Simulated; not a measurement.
# Fe on the Mg site in MgF₂: how the atoms around it move

Fe on the Mg site in MgF₂, a crystal with space group P4₂/mnm: charge state −1, in a supercell of 72 atoms whose total spin moment was set to 3 μB. The atoms were relaxed with PBEsol.

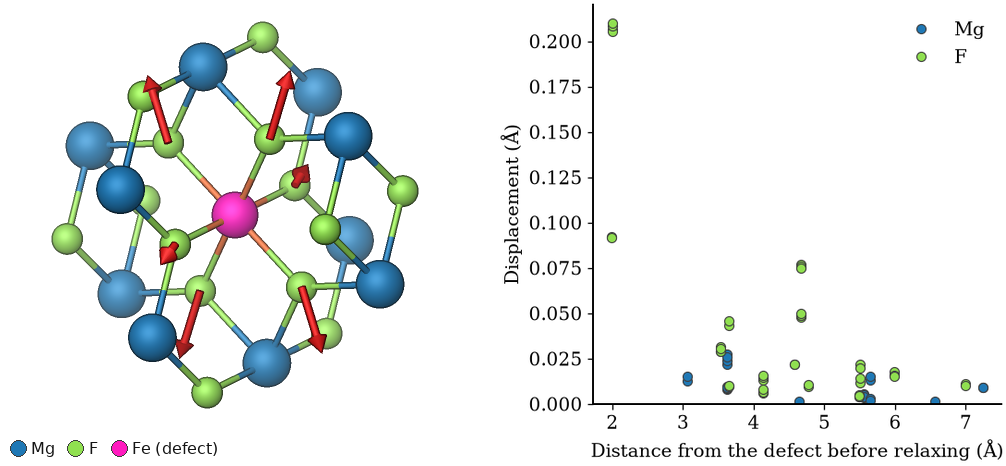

Left: the surroundings of the defect before relaxing, with arrows 7 times as long as the displacements. Right: how far each other atom moves.

The nearest neighbours of the Fe atom are six F. Their distance from it grows from 2.00 to 2.15 Å on average. They don't all do so alike: afterwards they lie between 2.08 and 2.19 Å away. The largest displacement of another atom is 0.21 Å; beyond 4.6 Å, half the shortest distance between a defect and its periodic image, no atom moves by more than 0.08 Å.

The run (relaxation of atoms, PBEsol, spin-polarised, Mg23FeF48, 72 atoms, charge -1, k-mesh 1×1×1, cutoff 420 eV) took 4.6 min on 4 threads of Arm Neoverse V2, shared host.
